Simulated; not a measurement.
**SnPt3: a changed input and its effect**

System: SnPt3 (Pm-3m, 4 atoms in the cell).
Method of run A: DFT r2SCAN, scalar-relativistic, plane waves, PAW, no spin polarisation.

The structure derives from an entry of the Crystallography Open Database. Text and figures count atoms from 1; the logs count them from 0 in places.

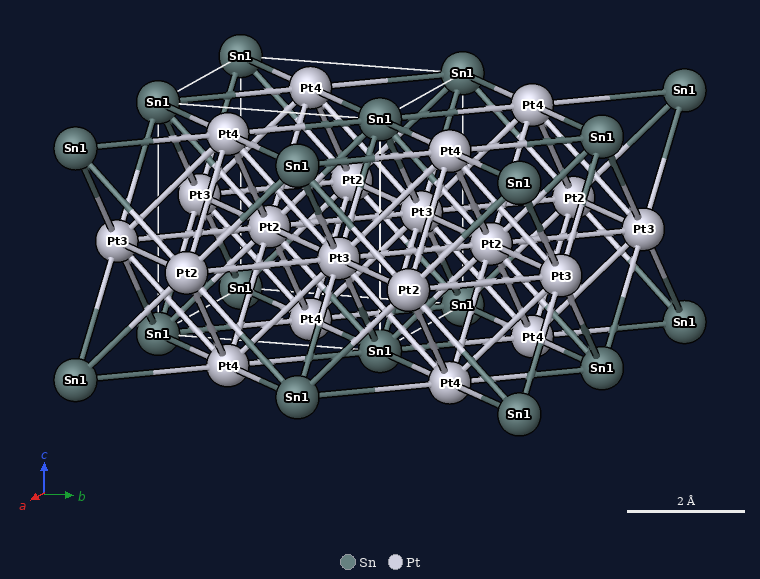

Figure 1. The input geometry (ball-and-stick view of the cell of the calculation, repeated 2 × 2 × 1, seen slightly off an axis; atoms are numbered from 1 in the order of the input). An atom can appear more than once, as a periodic image.

**The input, run A**
```yaml
crystal:
  lattice:
    - [4.0609005638, 0.0, 0.0]
    - [0.0, 4.0609005638, 0.0]
    - [0.0, 0.0, 4.0609005638]
  atoms:
    - { symbol: Sn, position: [0.0, 0.0, 0.0] }
    - { symbol: Pt, position: [0.0, 0.5, 0.5] }
    - { symbol: Pt, position: [0.5, 0.0, 0.5] }
    - { symbol: Pt, position: [0.5, 0.5, 0.0] }
basis:
  ecutwfc: 500
  ecutrho_ratio: 4
kpoints:
  mp_grid: { grid: [8, 8, 8] }
hamiltonian:
  xc: r2scan
scf:
  occupations: { method: gaussian, width: 0.05 }
output:
  forces: true
  stress: true
  eigenvalues: true
```

Command:
```bash
dft run input.yaml --threads 4 --pin off --max-ram 7168MiB --backend cpu --events-out ev --progress --plain --runs-dir out
```

Hardware: 4 threads of Arm Neoverse V1, 24 GiB of memory available, shared host.

**Output, shortened to warnings, some set-up lines, iterations and results (run A)**
```
Basis set: ecut = 500 eV, 1743 PW (Γ), exchange–correlation on 120×120×120 points (64 copies of the dense FFT grid, shifted against one another)
Symmetry: 48 space group operations
k-points: 35 of 512
Initial density: superposition of atomic densities (neutral atoms: chi_scale 0, normalization atom), corrected by the library's trained network
[...]
SCF iter   1: F=—  HF=-43650.563735 eV  |F-HF|=—  |Δ(HF+E_count)|=         —  Δρ=1.60e-2  dr2=2.24e-1  dr2_τ=3.31e-2  ethr=1.77e-3  ⟨swp⟩=6.3  Hψ=5519  notcnv=0
SCF iter   2: F=—  HF=-43650.542483 eV  |F-HF|=—  |Δ(HF+E_count)|=   2.13e-2  Δρ=4.99e-3  dr2=1.55e-2  dr2_τ=5.99e-3  ethr=3.29e-4  ⟨swp⟩=2.0  Hψ=2239  notcnv=0  defer=72
SCF iter   3: F=—  HF=-43650.543650 eV  |F-HF|=—  |Δ(HF+E_count)|=   1.17e-3  Δρ=2.09e-3  dr2=2.34e-3  dr2_τ=4.86e-5  ethr=2.27e-5  ⟨swp⟩=2.3  Hψ=1868  notcnv=0  defer=37
SCF iter   4: F=—  HF=-43650.543864 eV  |F-HF|=—  |Δ(HF+E_count)|=   2.14e-4  Δρ=3.97e-4  dr2=8.20e-5  dr2_τ=7.27e-6  ethr=3.44e-6  ⟨swp⟩=2.0  Hψ=1904  notcnv=0  defer=37
SCF iter   5: F=—  HF=-43650.543901 eV  |F-HF|=—  |Δ(HF+E_count)|=   3.68e-5  Δρ=1.16e-4  dr2=9.56e-6  dr2_τ=4.94e-7  ethr=1.21e-7  ⟨swp⟩=2.5  Hψ=2300  notcnv=0  defer=37
SCF iter   6: F=—  HF=-43650.543909 eV  |F-HF|=—  |Δ(HF+E_count)|=   8.07e-6  Δρ=2.78e-5  dr2=5.13e-7  dr2_τ=5.53e-8  ethr=1.41e-8  ⟨swp⟩=2.0  Hψ=2107  notcnv=0  defer=37
SCF iter   7: F=-43650.543910 eV  HF=-43650.543910 eV  |F-HF|=2.40e-8  |Δ(HF+E_count)|=   2.58e-7  Δρ=8.51e-6  dr2=7.01e-8  dr2_τ=4.40e-9  ethr=1.47e-10  ⟨swp⟩=8.3  Hψ=6325  …
SCF 1 converged in 7 iterations: F = -43650.543910 eV  dr2 = 7.01e-8
SCF converged after 7 iterations
Free energy (F): -43650.543910 eV
Harris-Foulkes:  -43650.543910 eV  (|F-HF|=2.40e-8)
Internal energy: -43650.542659 eV  (E = F + TS)
E sigma→0 (E₀):  -43650.543284 eV
Entropy (-TS):   -0.001251 eV (-0.313 meV/atom)
Fermi energy:    20.314847 eV
--- Per-component energies (eV) ---
  E_band       = -554.950148
  E_kinetic    = 2103.411599
  E_local      = -5388.130055  (includes V_loc(G=0)·N_el)
  E_nonlocal   = 575.556386
  E_hartree    = 2232.756992
  E_xc         = -1124.329774
  E_vxc        = -1117.222846  (∫ρ·V_xc dr)
  E_paw        = -32605.000139  (= ΣΔE_a)
  E_vpaw       = -1265.830008  (= ΣTr[D̂ρ^β])
  E_aug_tail   = 0.000429  (compensation charges beyond the density's cutoff)
  E_vtau       = 71.737129  (kinetic-family band-sum trace: ∫τ·v_τ [+ j·A + Jᵃ·Aᵃ] dr)
  E_ewald      = -9444.848934
  E_core_change = 0.040836  (= ΣΔE_core)
  E_smearing   = -0.001251  (= −TS)
  E_closure    = -0.000000  (closes the sum)
  Σ components = -43650.543910   (vs F -43650.543910, Δ=0.00e0)
--- Forces (eV/Å), atoms counted from 1 ---
  atom   1  Sn    -0.00000000    -0.00000000     0.00000000
  atom   2  Pt     0.00000000     0.00000000    -0.00000000
  atom   3  Pt     0.00000000    -0.00000000     0.00000000
  atom   4  Pt     0.00000000    -0.00000000     0.00000000
  max |Σ_I F_I| component: 1.30e-28 eV/Å
--- Stress (GPa, compression-positive) ---
       -5.455771      -0.000000       0.000000
       -0.000000      -5.455771       0.000000
        0.000000       0.000000      -5.455771
  P = ⅓ Tr σ = -5.4558 GPa (-54.558 kbar)
```

For run B the input was changed thus:
```diff
-    - [4.0609005638, 0.0, 0.0]
-    - [0.0, 4.0609005638, 0.0]
-    - [0.0, 0.0, 4.0609005638]
+    - [4.0110571919, 0.0, 0.0]
+    - [0.0, 4.0110571919, 0.0]
+    - [0.0, 0.0, 4.0110571919]
```

Predict how the results change.

With the same functional and potentials, run B lies 6.4 meV per atom lower. The pressure goes from −5.46 to 2.40 GPa. The volume per atom goes from 16.74 to 16.13 Å³. The cell is scaled evenly with the atoms at fixed fractional positions, so −ΔP/Δ ln V estimates the bulk modulus midway between the two volumes: about 210 GPa. The SCF takes 8 iterations against 7. The plane waves at Γ go from 1743 to 1647.

**Output, shortened to warnings, some set-up lines, iterations and results (run B)**
```
Basis set: ecut = 500 eV, 1647 PW (Γ), exchange–correlation on 120×120×120 points (64 copies of the dense FFT grid, shifted against one another)
Symmetry: 48 space group operations
k-points: 35 of 512
Initial density: superposition of atomic densities (neutral atoms: chi_scale 0, normalization atom), corrected by the library's trained network
[...]
SCF iter   1: F=—  HF=-43650.580499 eV  |F-HF|=—  |Δ(HF+E_count)|=         —  Δρ=1.55e-2  dr2=1.96e-1  dr2_τ=3.86e-2  ethr=1.77e-3  ⟨swp⟩=6.3  Hψ=5509  notcnv=0
SCF iter   2: F=—  HF=-43650.568989 eV  |F-HF|=—  |Δ(HF+E_count)|=   1.15e-2  Δρ=5.24e-3  dr2=1.73e-2  dr2_τ=4.88e-3  ethr=2.89e-4  ⟨swp⟩=2.0  Hψ=2245  notcnv=0  defer=72
SCF iter   3: F=—  HF=-43650.569403 eV  |F-HF|=—  |Δ(HF+E_count)|=   4.14e-4  Δρ=2.15e-3  dr2=2.59e-3  dr2_τ=4.74e-5  ethr=2.54e-5  ⟨swp⟩=2.2  Hψ=1813  notcnv=0  defer=72
SCF iter   4: F=—  HF=-43650.569463 eV  |F-HF|=—  |Δ(HF+E_count)|=   6.02e-5  Δρ=4.40e-4  dr2=1.15e-4  dr2_τ=7.28e-6  ethr=3.80e-6  ⟨swp⟩=2.0  Hψ=1876  notcnv=0  defer=37
SCF iter   5: F=—  HF=-43650.569510 eV  |F-HF|=—  |Δ(HF+E_count)|=   4.66e-5  Δρ=1.55e-4  dr2=2.34e-5  dr2_τ=9.93e-7  ethr=1.70e-7  ⟨swp⟩=2.1  Hψ=2022  notcnv=0  defer=37
SCF iter   6: F=—  HF=-43650.569529 eV  |F-HF|=—  |Δ(HF+E_count)|=   1.94e-5  Δρ=2.63e-5  dr2=3.39e-7  dr2_τ=4.75e-8  ethr=3.44e-8  ⟨swp⟩=2.0  Hψ=2100  notcnv=0  defer=37
SCF iter   7: F=—  HF=-43650.569530 eV  |F-HF|=—  |Δ(HF+E_count)|=   3.87e-7  Δρ=1.42e-5  dr2=1.60e-7  dr2_τ=7.75e-9  ethr=1.47e-10  ⟨swp⟩=8.3  Hψ=5991  notcnv=0
SCF iter   8: F=-43650.569530 eV  HF=-43650.569530 eV  |F-HF|=2.15e-9  |Δ(HF+E_count)|=   4.87e-8  Δρ=3.87e-6  dr2=1.19e-8  dr2_τ=8.62e-10  ethr=1.47e-10  ⟨swp⟩=4.7  Hψ=4633  …
SCF 1 converged in 8 iterations: F = -43650.569530 eV  dr2 = 1.19e-8
SCF converged after 8 iterations
Free energy (F): -43650.569530 eV
Harris-Foulkes:  -43650.569530 eV  (|F-HF|=2.15e-9)
Internal energy: -43650.568483 eV  (E = F + TS)
E sigma→0 (E₀):  -43650.569006 eV
Entropy (-TS):   -0.001046 eV (-0.262 meV/atom)
Fermi energy:    21.319956 eV
--- Per-component energies (eV) ---
  E_band       = -496.857329
  E_kinetic    = 2108.108231
  E_local      = -5214.759847  (includes V_loc(G=0)·N_el)
  E_nonlocal   = 575.525035
  E_hartree    = 2174.631766
  E_xc         = -1126.311348
  E_vxc        = -1120.102563  (∫ρ·V_xc dr)
  E_paw        = -32605.588327  (= ΣΔE_a)
  E_vpaw       = -1266.731278  (= ΣTr[D̂ρ^β])
  E_aug_tail   = 0.000448  (compensation charges beyond the density's cutoff)
  E_vtau       = 71.847358  (kinetic-family band-sum trace: ∫τ·v_τ [+ j·A + Jᵃ·Aᵃ] dr)
  E_ewald      = -9562.215278
  E_core_change = 0.040836  (= ΣΔE_core)
  E_smearing   = -0.001046  (= −TS)
  E_closure    = -0.000000  (closes the sum)
  Σ components = -43650.569530   (vs F -43650.569530, Δ=0.00e0)
--- Forces (eV/Å), atoms counted from 1 ---
  atom   1  Sn    -0.00000000     0.00000000     0.00000000
  atom   2  Pt     0.00000000    -0.00000000    -0.00000000
  atom   3  Pt     0.00000000    -0.00000000    -0.00000000
  atom   4  Pt     0.00000000    -0.00000000     0.00000000
  max |Σ_I F_I| component: 1.70e-28 eV/Å
--- Stress (GPa, compression-positive) ---
        2.401853       0.000000       0.000000
        0.000000       2.401853       0.000000
        0.000000       0.000000       2.401853
  P = ⅓ Tr σ = 2.4019 GPa (24.019 kbar)
```

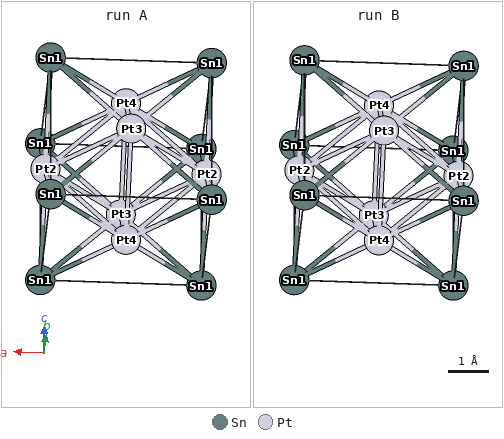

Figure 2. The two input geometries at one scale (ball-and-stick view of the cell of the calculation, seen at an oblique angle). No atom moves by more than 0.005 Å relative to the cell. The drawn cell changes as follows: a = b = c 4.061 → 4.011 Å (−1.2 %); the volume changes by −3.6 %. Among the contacts that change: Sn1–Pt2 2.871 → 2.836 Å, Pt2–Pt3 2.871 → 2.836 Å.

**The two runs side by side**

| quantity | run A | run B |
| --- | --- | --- |
| outcome | converged | converged |
| free energy per atom (eV) | −10912.6360 | −10912.6424 |
| gap on the mesh (eV) | 0.00 | 0.00 |
| pressure (GPa) | −5.46 | 2.40 |
| volume per atom (Å³) | 16.74 | 16.13 |
| largest force (eV/Å) | 0.000 | 0.000 |
| SCF iterations | 7 | 8 |
| irreducible k-points | 35 | 35 |
| plane waves at Γ | 1743 | 1647 |
| wall time (shared host) | 3.2 s | 3.5 s |

For both runs: Spin–orbit coupling is left out, which matters for Pt. For run A: The cell is under a tension of 5.5 GPa at this level, so it is not at its equilibrium volume.
